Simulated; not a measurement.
# O interstitial in LiTaO₃: how the atoms around it move

An O interstitial in LiTaO₃, a crystal with space group R3c: neutral, in a supercell of 81 atoms whose total spin moment was set to 2 μB. The atoms were relaxed with PBEsol.

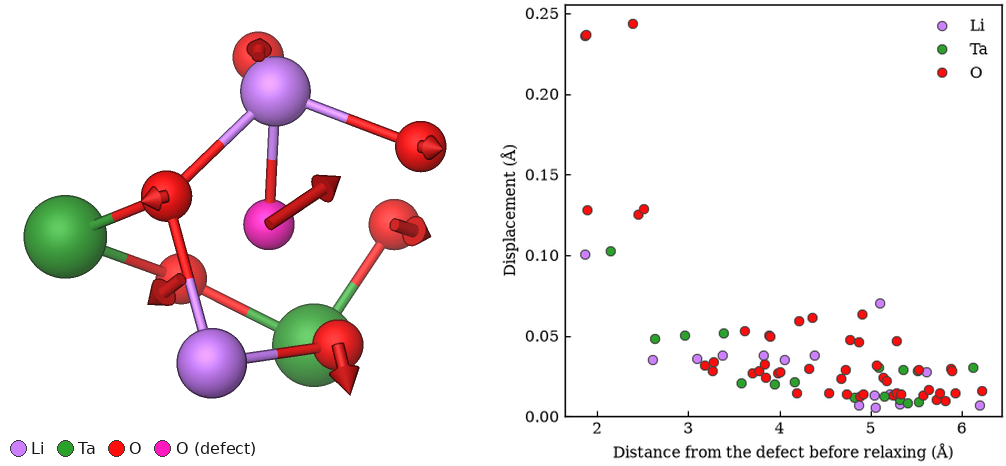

Left: the surroundings of the defect before relaxing, with arrows 3 times as long as the displacements. Right: how far each other atom moves.

The nearest neighbours of the O atom are one Li and three O. Their distance from it grows from 1.87 to 2.19 Å on average. One Ta and three O from farther out come as near as that, 2.00–2.37 Å away. O itself leaves the site's centre by 0.45 Å. The largest displacement of another atom is 0.24 Å; beyond 5.1 Å, half the shortest distance between a defect and its periodic image, no atom moves by more than 0.05 Å.

Cost of the run (relaxation of atoms, PBEsol, spin-polarised, Li16Ta16O49, 81 atoms, k-mesh 1×1×1, cutoff 420 eV): 5.2 min of wall time on 4 threads of Arm Neoverse V1, shared host.
